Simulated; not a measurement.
# MoSi₂: zone-centre modes as displacements

MoSi₂ in the tetragonal space group I4/mmm, with a = 3.174 Å and c = 7.778 Å. Drawn is one of the zone-centre modes. The arrows give direction and relative size of each atom's displacement. Modes computed with LDA by linear response (a plane-wave cutoff of 420 eV and 20 × 20 × 20 k-points), at the computed lattice constants.

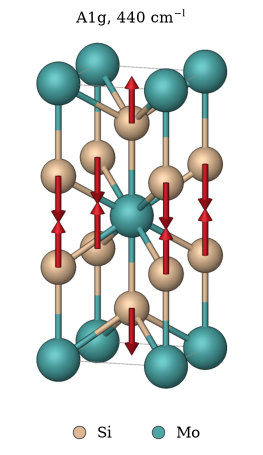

The A1g mode at 440 cm⁻¹: only Si atoms move.

Cost of the run (DFPT phonons, LDA, Si2Mo, 3 atoms, k-mesh 20×20×20, cutoff 420 eV): 66 s of wall time on 4 threads of AMD EPYC 7B13 (Zen 3), shared host.
